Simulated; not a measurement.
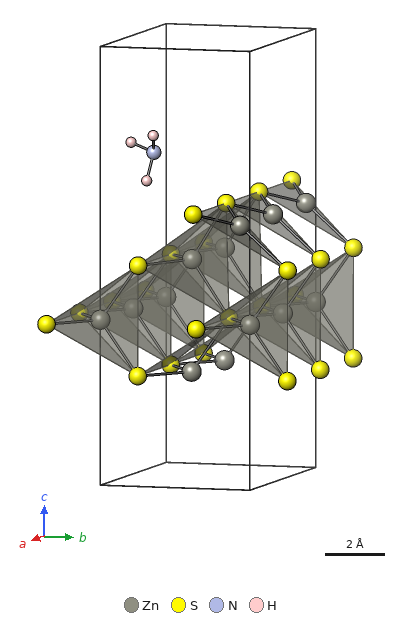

Figure 1. The structure as given in the input (polyhedral view of the cell of the calculation, with the vacuum cut short, seen slightly off an axis; polyhedra are completed across the faces of the cell). An atom can appear more than once, as a periodic image.

**Run report: Zn$_{8}$H$_{3}$S$_{8}$N, geometry relaxation (part 1 of 4)**

The run: geometry relaxation of Zn$_{8}$H$_{3}$S$_{8}$N (slab, 20 atoms in the cell). Method and program: DFT PBE+D3(BJ), scalar-relativistic, plane waves, PAW, no spin polarisation.

The structure derives from an entry of the Crystallography Open Database. The input holds or restrains some coordinates. Forces given for the steps count only the free coordinates. It belongs to a series of runs on one base structure; here: 1 NH3 a cell, upright, over a hollow Zn-Zn-S site.

**What the program printed**
```
Engine: dft, aarch64-unknown-linux-gnu
Pseudopotentials: kind: paw
Pseudopotential: Zn, paw, valence charge 12, recommended cutoff 420 eV (normal), Zn.paw
Pseudopotential: S, paw, valence charge 6, recommended cutoff 420 eV (normal), S.paw
Pseudopotential: N, paw, valence charge 5, recommended cutoff 420 eV (normal), N.paw
Pseudopotential: H, paw, valence charge 1, recommended cutoff 420 eV (normal), H.paw
Functional definition: PBE
  parameter kappa = 0.804
  parameter beta = 0.06672455060314922
  exchange = pbe_x(kappa = kappa, mu = beta*pi^2/3)
  correlation = pbe_c(beta = beta)
Crystal: 20 atoms, lattice volume = 1034.051 Å³
Basis set: ecut = 420 eV, 20125 PW (Γ), exchange–correlation on 108×72×360 points (8 copies of the dense FFT grid, shifted against one another)
Bands: 96, of which v1, the nominal top of the filled ones, is band 76 counted from 1 (75 counted from 0)
Symmetry: 1 space group operations
Space group: P1 (ITA 1), of the structure as read, at distance tolerance 1.0e-4 Å
k-points: 4 of 6 (time reversal used)
Non-local potential: Zn, projectors of the file, l = 0: 2, l = 1: 2, l = 2: 3, l = 3: 1
Non-local potential: S, projectors of the file, l = 0: 2, l = 1: 2, l = 2: 2
Non-local potential: N, projectors of the file, l = 0: 2, l = 1: 2, l = 2: 1
Non-local potential: H, projectors of the file, l = 0: 2, l = 1: 1
PAW form: soft (Blöchl's): semilocal exchange-correlation on the pseudo side does not see the compensation charge
PAW one-centre angular grid: Zn, 590 points (default); XC on 64 Gauss nodes
PAW one-centre angular grid: S, 110 points (default); XC on 64 Gauss nodes
PAW one-centre angular grid: N, 110 points (default); XC on 64 Gauss nodes
PAW one-centre angular grid: H, 110 points (default); XC on 64 Gauss nodes
Initial density: superposition of atomic densities (neutral atoms: chi_scale 0, normalization atom), corrected by the library's trained network
Initial wavefunctions: pseudopotential atomic-orbital guess
Functional: x = pbe(κ = 0.804, μ = 0.2195149727645171), c = pbe(β = 0.06672455060314922)
SCF iter   1: F=—  HF=-34214.882947 eV  |F-HF|=—  |Δ(HF+E_count)|=         —  Δρ=1.16e-3  dr2=6.48e-2  ethr=1.77e-3  p=0.015 e·Å  D=2.62e-3 V/Å  ΔV_dip=-0.07 eV  dr2_dipole=8.34e-3  V_vac-E_F(+/−)=4.37/4.44 eV  ⟨swp⟩=8.0  Hψ=1849  notcnv=0  defer=27
efield: sawtooth ramp at fractional position 0.9570 (placed from the atoms, in the widest stretch of the axis that holds none; the zero of the levels goes with the place), width 0.0400; the density the first Hamiltonian is built on has a dipole p = 0.015 e·Å; the dipole correction subtracts the counter field D = 2.62e-3 V/Å, which shifts the + side's vacuum level by -0.07 eV against the − side's; the planar-averaged density in the ramp window peaks in size at 4.8e-6 e/Å³
preconditioner: auto → Resta (q_TF=auto, 1.982 Å⁻¹)  ε∞=2.8  [insulator: Δε(μ)=1.825 eV  Ē_g=10.489 eV  σ=0.050 eV  W_gap=1.00  n_scr=132 (ndim 8)  ℏωp=14.2 eV  f_vac=0.628  D(μ)=0.00/eV (n_scr^D=0)  ε∞_Penn≈2.8  vacuum switching on, ρ_ref=8.0e-3 e/Å³]
SCF iter   2: F=—  HF=-34214.877199 eV  |F-HF|=—  |Δ(HF+E_count)|=   5.75e-3  Δρ=7.65e-4  dr2=7.91e-3  ethr=4.26e-5  p=-0.045 e·Å  D=-7.86e-3 V/Å  ΔV_dip=0.20 eV  dr2_dipole=6.57e-5  V_vac-E_F(+/−)=4.63/4.43 eV  ⟨swp⟩=2.8  Hψ=779  notcnv=0  defer=57
SCF iter   3: F=—  HF=-34214.876776 eV  |F-HF|=—  |Δ(HF+E_count)|=   4.23e-4  Δρ=3.16e-4  dr2=1.73e-3  ethr=5.20e-6  p=-0.041 e·Å  D=-7.23e-3 V/Å  ΔV_dip=0.18 eV  dr2_dipole=9.10e-5  V_vac-E_F(+/−)=4.63/4.44 eV  ⟨swp⟩=2.0  Hψ=630  notcnv=0  defer=57
SCF iter   4: F=—  HF=-34214.877210 eV  |F-HF|=—  |Δ(HF+E_count)|=   4.34e-4  Δρ=1.70e-4  dr2=2.87e-4  ethr=1.14e-6  p=-0.050 e·Å  D=-8.83e-3 V/Å  ΔV_dip=0.22 eV  dr2_dipole=1.24e-6  V_vac-E_F(+/−)=4.66/4.44 eV  ⟨swp⟩=2.2  Hψ=630  notcnv=0  defer=57
iter 5 did not close the SCF: its close was put off for the readings that it lacked (scf_convergence_deferred on its scf_iter line)
SCF iter   5: F=-34214.877196 eV  HF=-34214.877197 eV  |F-HF|=1.41e-6  |Δ(HF+E_count)|=   1.30e-5  Δρ=6.09e-5  dr2=3.59e-5  ethr=1.89e-7  p=-0.051 e·Å  D=-8.93e-3 V/Å  ΔV_dip=0.23 eV  dr2_dipole=4.89e-7  V_vac-E_F(+/−)=4.67/4.44 eV  ⟨swp⟩=2.0  Hψ=608  notcnv=0  defer=57
SCF iter   6: F=-34214.877208 eV  HF=-34214.877209 eV  |F-HF|=1.10e-6  |Δ(HF+E_count)|=   1.24e-5  Δρ=1.85e-5  dr2=6.22e-6  ethr=2.36e-8  p=-0.050 e·Å  D=-8.79e-3 V/Å  ΔV_dip=0.22 eV  dr2_dipole=5.88e-7  V_vac-E_F(+/−)=4.67/4.44 eV  ⟨swp⟩=24.8  Hψ=4335  notcnv=0
SCF 1 converged in 6 iterations: F = -34214.877208 eV  dr2 = 6.22e-6
  greatest PAW one-centre occupation: 0.985 electrons in one spin orbital (limit 2), on the Zn atom at site 13 (counted from 0), in its partial waves of l = 2
relax step   1: F+E_penalty+E_count = -34214.87720837 eV  Δ(F+E_penalty+E_count) = +0.000e0 eV  max|allowed force component| = 9.968e-1 eV/Å  Δτ_max = 0.0000 Å  (6 SCF iters, dr2 threshold 4.00e-5 eV, accepted)
Initial density: handed on by an earlier stage of this run
Initial wavefunctions: those handed on with the density
iter 1 solved again at ethr=1.57e-4 eV; its pass at ethr=3.10e-3 eV (dr2=2.38e-1 eV) is discarded
SCF iter   1: F=—  HF=-34215.052833 eV  |F-HF|=—  |Δ(HF+E_count)|=         —  Δρ=7.56e-3  dr2=2.49e-1  ethr=1.57e-4  p=-0.050 e·Å  D=-8.79e-3 V/Å  ΔV_dip=0.22 eV  dr2_dipole=5.51e-4  V_vac-E_F(+/−)=4.66/4.44 eV  ⟨swp⟩=2.0  Hψ=1433  notcnv=0  defer=53
efield: sawtooth ramp at fractional position 0.9570 (handed on by an earlier solve), width 0.0400; the density the first Hamiltonian is built on has a dipole p = -0.050 e·Å; the dipole correction subtracts the counter field D = -8.79e-3 V/Å, which shifts the + side's vacuum level by +0.22 eV against the − side's; the planar-averaged density in the ramp window peaks in size at 1.6e-6 e/Å³
preconditioner: auto → Resta (q_TF=auto, 1.982 Å⁻¹)  ε∞=2.8  [insulator: Δε(μ)=1.862 eV  Ē_g=10.509 eV  σ=0.050 eV  W_gap=1.00  n_scr=132 (ndim 8)  ℏωp=14.2 eV  f_vac=0.627  D(μ)=0.00/eV (n_scr^D=0)  ε∞_Penn≈2.8  vacuum switching on, ρ_ref=8.0e-3 e/Å³]
SCF iter   2: F=—  HF=-34215.021769 eV  |F-HF|=—  |Δ(HF+E_count)|=   3.11e-2  Δρ=3.62e-3  dr2=4.85e-2  ethr=1.57e-4  p=-0.073 e·Å  D=-1.27e-2 V/Å  ΔV_dip=0.32 eV  dr2_dipole=1.85e-5  V_vac-E_F(+/−)=4.76/4.44 eV  ⟨swp⟩=2.0  Hψ=649  notcnv=0  defer=53
SCF iter   3: F=—  HF=-34215.024449 eV  |F-HF|=—  |Δ(HF+E_count)|=   2.68e-3  Δρ=6.35e-4  dr2=3.01e-3  ethr=3.19e-5  p=-0.073 e·Å  D=-1.28e-2 V/Å  ΔV_dip=0.32 eV  dr2_dipole=1.00e-6  V_vac-E_F(+/−)=4.77/4.44 eV  ⟨swp⟩=2.2  Hψ=666  notcnv=0  defer=56
SCF iter   4: F=—  HF=-34215.024337 eV  |F-HF|=—  |Δ(HF+E_count)|=   1.11e-4  Δρ=2.01e-4  dr2=3.71e-4  ethr=1.98e-6  p=-0.072 e·Å  D=-1.26e-2 V/Å  ΔV_dip=0.32 eV  dr2_dipole=3.88e-6  V_vac-E_F(+/−)=4.76/4.44 eV  ⟨swp⟩=2.8  Hψ=662  notcnv=0  defer=56
SCF iter   5: F=-34215.024368 eV  HF=-34215.024373 eV  |F-HF|=5.08e-6  |Δ(HF+E_count)|=   3.55e-5  Δρ=5.24e-5  dr2=3.16e-5  ethr=4.09e-8  p=-0.069 e·Å  D=-1.22e-2 V/Å  ΔV_dip=0.31 eV  dr2_dipole=2.24e-7  V_vac-E_F(+/−)=4.75/4.44 eV  ⟨swp⟩=20.5  Hψ=3979  notcnv=0
SCF 2 converged in 5 iterations: F = -34215.024368 eV  dr2 = 3.16e-5
relax step   2: F+E_penalty+E_count = -34215.02436778 eV  Δ(F+E_penalty+E_count) = -1.472e-1 eV  max|allowed force component| = 1.016e0 eV/Å  Δτ_max = 0.1952 Å  (5 SCF iters, dr2 threshold 6.21e-5 eV, accepted)
[... from here on the SCF iterations and repeated set-up lines of each step are left out, up to the last step ...]
SCF 3 converged in 6 iterations: F = -34215.102364 eV  dr2 = 5.46e-6
relax step   3: F+E_penalty+E_count = -34215.10236438 eV  Δ(F+E_penalty+E_count) = -7.800e-2 eV  max|allowed force component| = 4.424e-1 eV/Å  Δτ_max = 0.2000 Å  (6 SCF iters, dr2 threshold 6.45e-5 eV, accepted)
SCF 4 converged in 6 iterations: F = -34215.165868 eV  dr2 = 3.41e-6
relax step   4: F+E_penalty+E_count = -34215.16586756 eV  Δ(F+E_penalty+E_count) = -6.350e-2 eV  max|allowed force component| = 3.940e-1 eV/Å  Δτ_max = 0.2000 Å  (6 SCF iters, dr2 threshold 3.71e-5 eV, accepted)
SCF 5 converged in 6 iterations: F = -34215.218865 eV  dr2 = 3.26e-6
relax step   5: F+E_penalty+E_count = -34215.21886524 eV  Δ(F+E_penalty+E_count) = -5.300e-2 eV  max|allowed force component| = 4.557e-1 eV/Å  Δτ_max = 0.2000 Å  (6 SCF iters, dr2 threshold 2.94e-5 eV, accepted)
SCF 6 converged in 5 iterations: F = -34215.280653 eV  dr2 = 5.57e-5
relax step   6: F+E_penalty+E_count = -34215.28065334 eV  Δ(F+E_penalty+E_count) = -6.179e-2 eV  max|allowed force component| = 7.368e-1 eV/Å  Δτ_max = 0.1953 Å  (5 SCF iters, dr2 threshold 1.00e-4 eV, accepted)
SCF 7 converged in 5 iterations: F = -34215.365943 eV  dr2 = 4.69e-5
relax step   7: F+E_penalty+E_count = -34215.36594316 eV  Δ(F+E_penalty+E_count) = -8.529e-2 eV  max|allowed force component| = 6.574e-1 eV/Å  Δτ_max = 0.1965 Å  (5 SCF iters, dr2 threshold 1.00e-4 eV, accepted)
SCF 8 converged in 5 iterations: F = -34215.472417 eV  dr2 = 5.84e-5
relax step   8: F+E_penalty+E_count = -34215.47241711 eV  Δ(F+E_penalty+E_count) = -1.065e-1 eV  max|allowed force component| = 5.730e-1 eV/Å  Δτ_max = 0.1914 Å  (5 SCF iters, dr2 threshold 1.00e-4 eV, accepted)
SCF 9 converged in 5 iterations: F = -34215.589196 eV  dr2 = 4.98e-5
relax step   9: F+E_penalty+E_count = -34215.58919580 eV  Δ(F+E_penalty+E_count) = -1.168e-1 eV  max|allowed force component| = 5.431e-1 eV/Å  Δτ_max = 0.1946 Å  (5 SCF iters, dr2 threshold 1.00e-4 eV, accepted)
SCF 10 converged in 5 iterations: F = -34215.693883 eV  dr2 = 3.62e-5
relax step  10: F+E_penalty+E_count = -34215.69388299 eV  Δ(F+E_penalty+E_count) = -1.047e-1 eV  max|allowed force component| = 4.934e-1 eV/Å  Δτ_max = 0.1938 Å  (5 SCF iters, dr2 threshold 1.00e-4 eV, accepted)
SCF 11 converged in 5 iterations: F = -34215.782456 eV  dr2 = 1.76e-5
relax step  11: F+E_penalty+E_count = -34215.78245649 eV  Δ(F+E_penalty+E_count) = -8.857e-2 eV  max|allowed force component| = 4.322e-1 eV/Å  Δτ_max = 0.2000 Å  (5 SCF iters, dr2 threshold 1.00e-4 eV, accepted)
SCF 12 converged in 5 iterations: F = -34215.849788 eV  dr2 = 2.61e-5
relax step  12: F+E_penalty+E_count = -34215.84978771 eV  Δ(F+E_penalty+E_count) = -6.733e-2 eV  max|allowed force component| = 4.953e-1 eV/Å  Δτ_max = 0.1947 Å  (5 SCF iters, dr2 threshold 1.00e-4 eV, accepted)
SCF 13 converged in 5 iterations: F = -34215.918676 eV  dr2 = 5.77e-5
relax step  13: F+E_penalty+E_count = -34215.91867569 eV  Δ(F+E_penalty+E_count) = -6.889e-2 eV  max|allowed force component| = 3.153e-1 eV/Å  Δτ_max = 0.2000 Å  (5 SCF iters, dr2 threshold 1.00e-4 eV, accepted)
SCF 14 converged in 6 iterations: F = -34215.970851 eV  dr2 = 4.76e-6
relax step  14: F+E_penalty+E_count = -34215.97085069 eV  Δ(F+E_penalty+E_count) = -5.218e-2 eV  max|allowed force component| = 1.919e-1 eV/Å  Δτ_max = 0.2000 Å  (6 SCF iters, dr2 threshold 4.03e-5 eV, accepted)
SCF 15 converged in 6 iterations: F = -34216.010503 eV  dr2 = 5.18e-6
relax step  15: F+E_penalty+E_count = -34216.01050261 eV  Δ(F+E_penalty+E_count) = -3.965e-2 eV  max|allowed force component| = 1.542e-1 eV/Å  Δτ_max = 0.1907 Å  (6 SCF iters, dr2 threshold 1.36e-5 eV, accepted)
SCF 16 converged in 6 iterations: F = -34216.041587 eV  dr2 = 5.97e-6
relax step  16: F+E_penalty+E_count = -34216.04158686 eV  Δ(F+E_penalty+E_count) = -3.108e-2 eV  max|allowed force component| = 1.545e-1 eV/Å  Δτ_max = 0.1938 Å  (6 SCF iters, dr2 threshold 8.80e-6 eV, accepted)
SCF 17 converged in 6 iterations: F = -34216.066732 eV  dr2 = 3.74e-6
relax step  17: F+E_penalty+E_count = -34216.06673163 eV  Δ(F+E_penalty+E_count) = -2.514e-2 eV  max|allowed force component| = 1.248e-1 eV/Å  Δτ_max = 0.1956 Å  (6 SCF iters, dr2 threshold 1.54e-5 eV, accepted)
SCF 18 converged in 6 iterations: F = -34216.087081 eV  dr2 = 3.60e-6
relax step  18: F+E_penalty+E_count = -34216.08708096 eV  Δ(F+E_penalty+E_count) = -2.035e-2 eV  max|allowed force component| = 1.365e-1 eV/Å  Δτ_max = 0.1936 Å  (6 SCF iters, dr2 threshold 1.02e-5 eV, accepted)
SCF 19 converged in 6 iterations: F = -34216.092732 eV  dr2 = 2.74e-6
relax step  19: F+E_penalty+E_count = -34216.09273153 eV  Δ(F+E_penalty+E_count) = -5.651e-3 eV  max|allowed force component| = 7.662e-1 eV/Å  Δτ_max = 0.1923 Å  (6 SCF iters, dr2 threshold 1.22e-5 eV, accepted)
SCF 20 converged in 5 iterations: F = -34216.110775 eV  dr2 = 3.31e-5
relax step  20: F+E_penalty+E_count = -34216.11077461 eV  Δ(F+E_penalty+E_count) = -1.804e-2 eV  max|allowed force component| = 4.278e-1 eV/Å  Δτ_max = 0.1942 Å  (5 SCF iters, dr2 threshold 1.00e-4 eV, accepted)
SCF 21 converged in 5 iterations: F = -34216.120649 eV  dr2 = 4.14e-5
relax step  21: F+E_penalty+E_count = -34216.12064860 eV  Δ(F+E_penalty+E_count) = -9.874e-3 eV  max|allowed force component| = 1.388e-1 eV/Å  Δτ_max = 0.2000 Å  (5 SCF iters, dr2 threshold 5.71e-5 eV, accepted)
SCF 22 converged in 6 iterations: F = -34216.127689 eV  dr2 = 6.60e-7
relax step  22: F+E_penalty+E_count = -34216.12768920 eV  Δ(F+E_penalty+E_count) = -7.041e-3 eV  max|allowed force component| = 1.566e-2 eV/Å  Δτ_max = 0.0819 Å  (6 SCF iters, dr2 threshold 2.03e-6 eV, accepted)
SCF 23 converged in 3 iterations: F = -34216.127689 eV  dr2 = 8.02e-8
relax step  23: F+E_penalty+E_count = -34216.12768930 eV  Δ(F+E_penalty+E_count) = -1.036e-7 eV  max|allowed force component| = 1.570e-2 eV/Å  Δτ_max = 0.0000 Å  (3 SCF iters, accepted)
SCF 24 converged in 7 iterations: F = -34216.128420 eV  dr2 = 4.72e-8
relax step  24: F+E_penalty+E_count = -34216.12841981 eV  Δ(F+E_penalty+E_count) = -7.305e-4 eV  max|allowed force component| = 5.359e-2 eV/Å  Δτ_max = 0.0821 Å  (7 SCF iters, accepted)
SCF 25 converged in 5 iterations: F = -34216.127846 eV  dr2 = 8.56e-7
relax step  25: F+E_penalty+E_count = -34216.12784636 eV  Δ(F+E_penalty+E_count) = +5.735e-4 eV  max|allowed force component| = 5.167e-2 eV/Å  Δτ_max = 0.0201 Å  (5 SCF iters, dr2 threshold 2.87e-6 eV, rejected (line search))
SCF iter   1: F=—  HF=-34216.128643 eV  |F-HF|=—  |Δ(HF+E_count)|=         —  Δρ=5.29e-4  dr2=1.55e-3  ethr=8.99e-6  p=0.241 e·Å  D=4.22e-2 V/Å  ΔV_dip=-1.07 eV  dr2_dipole=1.74e-5  V_vac-E_F(+/−)=3.40/4.47 eV  ⟨swp⟩=3.0  Hψ=1082  notcnv=0  defer=62
efield: sawtooth ramp at fractional position 0.9570 (handed on by an earlier solve), width 0.0400; the density the first Hamiltonian is built on has a dipole p = 0.241 e·Å; the dipole correction subtracts the counter field D = 4.22e-2 V/Å, which shifts the + side's vacuum level by -1.07 eV against the − side's; the planar-averaged density in the ramp window peaks in size at 2.3e-6 e/Å³
SCF iter   2: F=—  HF=-34216.128455 eV  |F-HF|=—  |Δ(HF+E_count)|=   1.88e-4  Δρ=2.66e-4  dr2=3.06e-4  ethr=1.02e-6  p=0.239 e·Å  D=4.18e-2 V/Å  ΔV_dip=-1.06 eV  dr2_dipole=6.11e-7  V_vac-E_F(+/−)=3.41/4.46 eV  ⟨swp⟩=2.5  Hψ=746  notcnv=0  defer=62
SCF iter   3: F=—  HF=-34216.128460 eV  |F-HF|=—  |Δ(HF+E_count)|=   4.99e-6  Δρ=6.07e-5  dr2=4.25e-5  ethr=2.01e-7  p=0.241 e·Å  D=4.21e-2 V/Å  ΔV_dip=-1.07 eV  dr2_dipole=4.60e-6  V_vac-E_F(+/−)=3.40/4.47 eV  ⟨swp⟩=2.0  Hψ=618  notcnv=0  defer=62
SCF iter   4: F=—  HF=-34216.128627 eV  |F-HF|=—  |Δ(HF+E_count)|=   1.67e-4  Δρ=1.21e-5  dr2=1.61e-6  ethr=2.80e-8  p=0.240 e·Å  D=4.19e-2 V/Å  ΔV_dip=-1.06 eV  dr2_dipole=2.52e-7  V_vac-E_F(+/−)=3.40/4.46 eV  ⟨swp⟩=2.0  Hψ=626  notcnv=0  defer=62
SCF iter   5: F=—  HF=-34216.128627 eV  |F-HF|=—  |Δ(HF+E_count)|=   5.27e-7  Δρ=4.56e-6  dr2=3.15e-7  ethr=1.06e-9  p=0.240 e·Å  D=4.20e-2 V/Å  ΔV_dip=-1.06 eV  dr2_dipole=3.37e-8  V_vac-E_F(+/−)=3.40/4.46 eV  ⟨swp⟩=2.0  Hψ=590  notcnv=0  defer=62
SCF iter   6: F=-34216.128627 eV  HF=-34216.128627 eV  |F-HF|=3.12e-8  |Δ(HF+E_count)|=   6.78e-8  Δρ=2.13e-6  dr2=3.63e-8  ethr=6.58e-11  p=0.240 e·Å  D=4.20e-2 V/Å  ΔV_dip=-1.06 eV  dr2_dipole=1.03e-9  V_vac-E_F(+/−)=3.40/4.46 eV  ⟨swp⟩=17.0  Hψ=3277  notcnv=0
SCF 26 converged in 6 iterations: F = -34216.128627 eV  dr2 = 3.63e-8
relax step  26: F+E_penalty+E_count = -34216.12862734 eV  Δ(F+E_penalty+E_count) = -2.075e-4 eV  max|allowed force component| = 1.052e-3 eV/Å  Δτ_max = 0.0097 Å  (6 SCF iters, accepted)
```

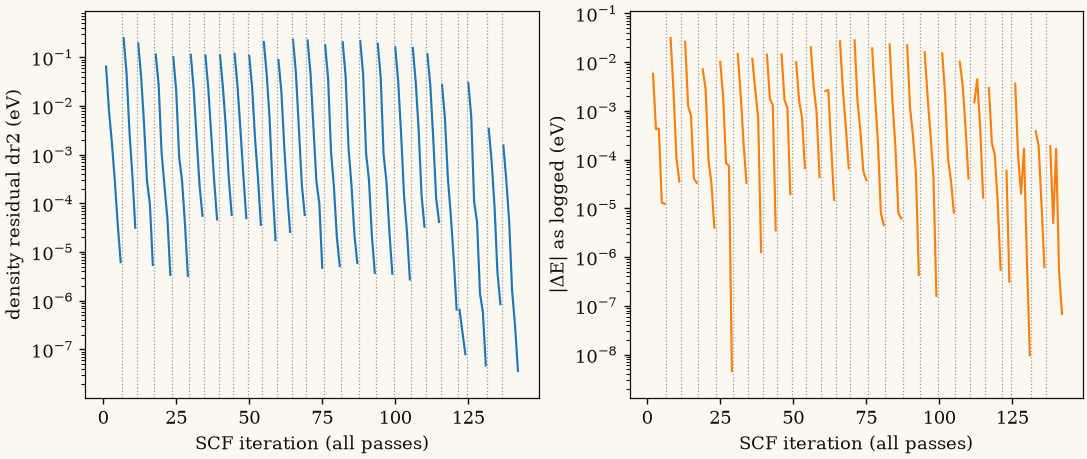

Figure 2. Convergence of the self-consistent field: density residual dr2 and size of the energy change against the SCF iteration. The dotted lines part the SCF passes of the relaxation: geometry steps, rejected trials and re-solves on a re-selected basis. The 26 passes take 3 to 7 iterations each, 142 in all.

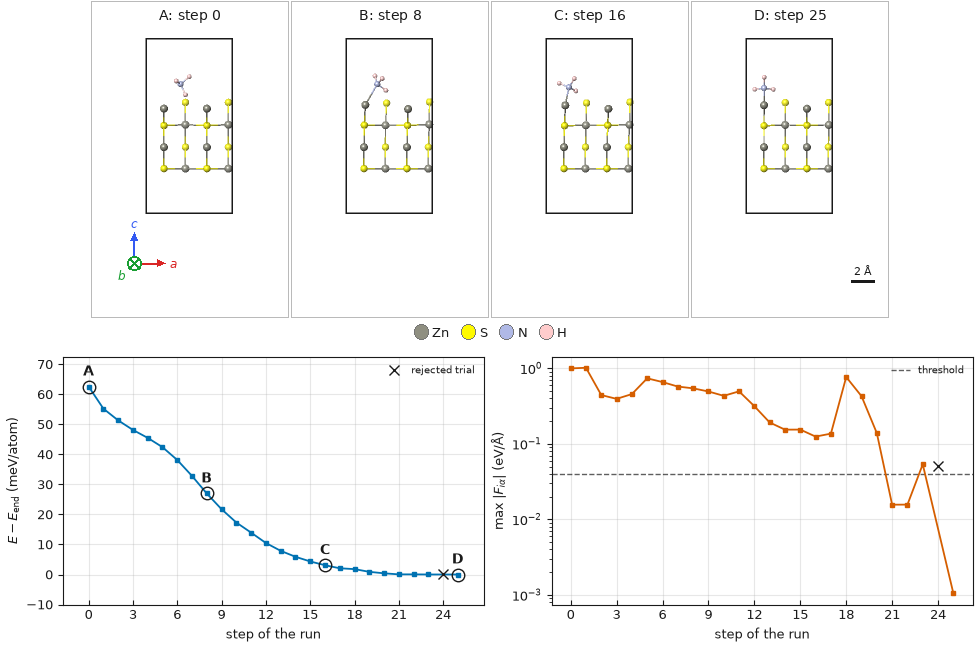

Figure 3. Frames of the restrained relaxation (ball-and-stick view of the cell of the calculation, with the vacuum cut short (origin shifted), along the b axis) above the curves, on which the letters mark them (the first geometry is step 0 here and step 1 in the log).

The PBE+D3(BJ) relaxation behind this (20 atoms in its input) took 7.8 min of wall time on 4 threads of Arm Neoverse V1, with a peak memory of 1.9 GiB. Command: `dft run input.yaml --threads 4 --pin off --max-ram 10240MiB --backend cpu --events-out ev --progress --plain --runs-dir out`. The host was shared with other jobs. The program was a development build.
